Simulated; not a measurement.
# The crystal structure of PbF₂

Fluorocronite (PbF₂), cubic, space group Fm3̄m (No. 225); a = 5.894 Å. Cell and atoms were relaxed with PBEsol.

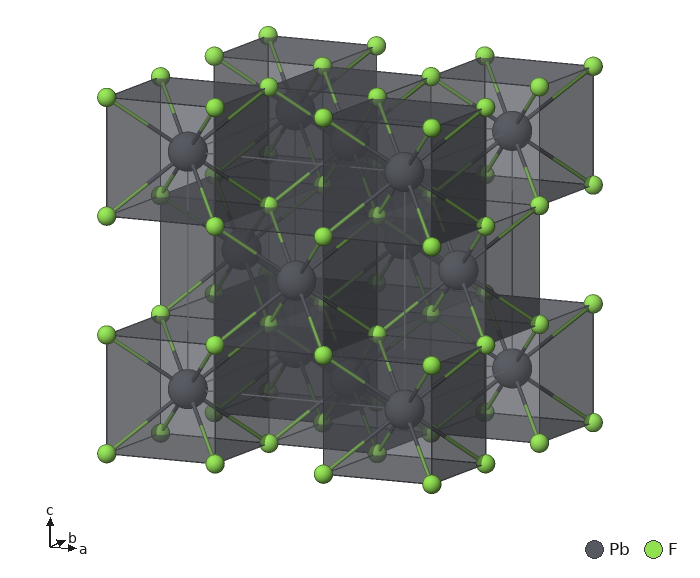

The Pb atoms sit inside the shaded polyhedra. Thin lines mark the conventional cell. Atoms beyond the cell are drawn where they complete the neighbours of those inside.

Each Pb has eight F neighbours, 2.55 Å away, at the corners of a regular cube. The PbF₈ cubes share edges with one another. Each F is bound to four Pb. The bonds link all atoms into one three-dimensional net.

With 4 formula units in a cell of 204.7 Å³ the density is 7.95 g/cm³.

The run (cell relaxation, PBEsol, PbF2, 3 atoms, k-mesh 6×6×6, cutoff 1142.9 eV) took 4.5 s on 4 threads of Arm Neoverse V1, shared host.
